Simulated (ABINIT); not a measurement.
# Phonon dispersion of Ta by PBEsol and PBE

Ta (space group Im3̄m, No. 229). Each set was computed in ABINIT at the lattice constants that its functional gives at zero pressure. Both runs share their settings: phonons by linear response on a 4 × 4 × 4 mesh of wavevectors (a plane-wave cutoff of 680 eV and 12 × 12 × 12 k-points).

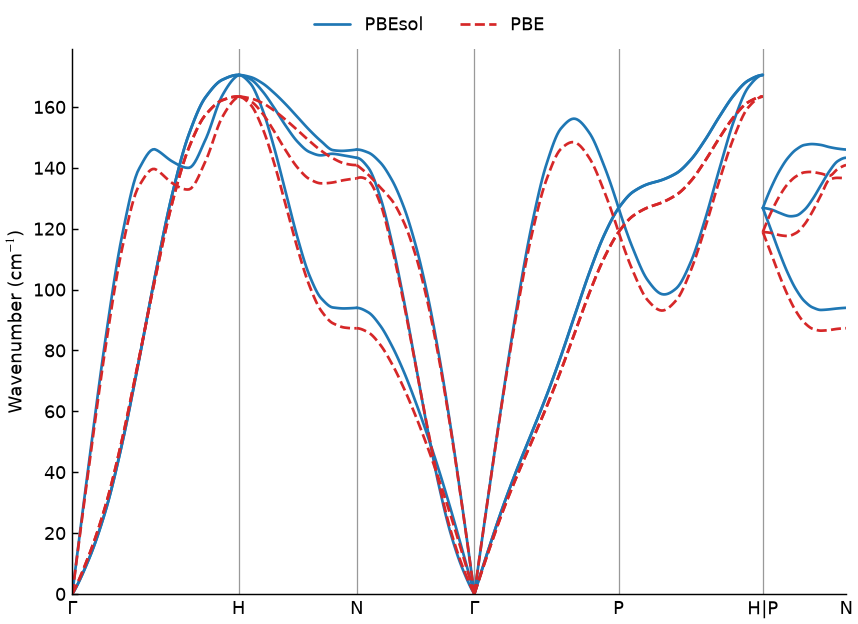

| functional | lattice constants | highest frequency on the path |
| --- | --- | --- |
| PBEsol | a = 3.281 Å | 170 cm⁻¹ |
| PBE | a = 3.320 Å | 163 cm⁻¹ |

The larger the cell, the lower the top of the spectrum: from PBEsol to PBE the volume grows by 3.6 % and the highest frequency falls by 4.2 %. At H the lowest branch lies at 170 cm⁻¹ (PBEsol) and 163 cm⁻¹ (PBE).

Measured cost of this study's runs, whether or not they are used above (ABINIT, Ta, 1 atom, k-mesh 12×12×12, cutoff 25 Ha), on shared hosts:

| run | level | q-mesh | hardware | wall time |
| --- | --- | --- | --- | --- |
| single point | PBEsol | – | 8 MPI ranks of Arm Neoverse V1 | 5.1 s |
| phonons by linear response | PBEsol | 4×4×4 | 8 MPI ranks of Arm Neoverse V1 | 11 min |
| phonon dispersion | PBEsol | 4×4×4 | 1 thread of Arm Neoverse V1 | 0.53 s |
| single point | PBE | – | 4 MPI ranks of Arm Neoverse V1 | 8.1 s |
| phonons by linear response | PBE | 4×4×4 | 4 MPI ranks of Arm Neoverse V1 | 22 min |
| phonon dispersion | PBE | 4×4×4 | 1 thread of Arm Neoverse V1 | 0.52 s |

Each time is that of one step. Some steps read the files of earlier runs, which need not all be listed here.
